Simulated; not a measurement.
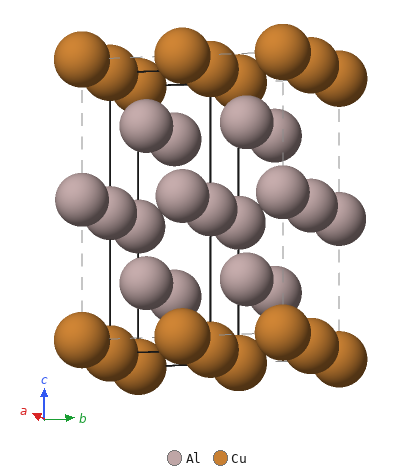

Drawn in the spheres-only manner and seen from a general direction. One conventional unit cell is drawn solid; the view covers 2×2×1 cells. Cell: a = 2.761 Å, b = 2.761 Å, c = 7.498 Å, α = 90.00°, β = 90.00°, γ = 90.00°.

The solid is Al$_{3}$Cu. It belongs to space group P4/mmm (No. 123) and has a primitive tetragonal lattice. Atoms per cell: 4 (3 Al, 1 Cu). The neighbours of Cu are eight Al and four Cu in a distorted cuboctahedral arrangement (about 2.6 Å to Al, 2.8 Å to Cu). Al takes two kinds of site: 1b with twelve Al in a cuboctahedral arrangement at about 2.8 to 2.9 Å; 2h with eight Al and four Cu in a distorted cuboctahedral arrangement (about 2.8 to 2.9 Å to Al, 2.6 Å to Cu).

Source of the structure: a structure listed in the Materials Project. Earlier steps of the study may have refined or changed the cell and positions. A calculation with the program used it as input.

Timing: a run of the LDA single point behind this (4 atoms in its input) took 5.4 s of wall time on one thread of Intel Xeon 6975P-C (Granite Rapids), with a peak memory of 0.5 GiB. The host was shared, so the time is rough. The program was a development build.
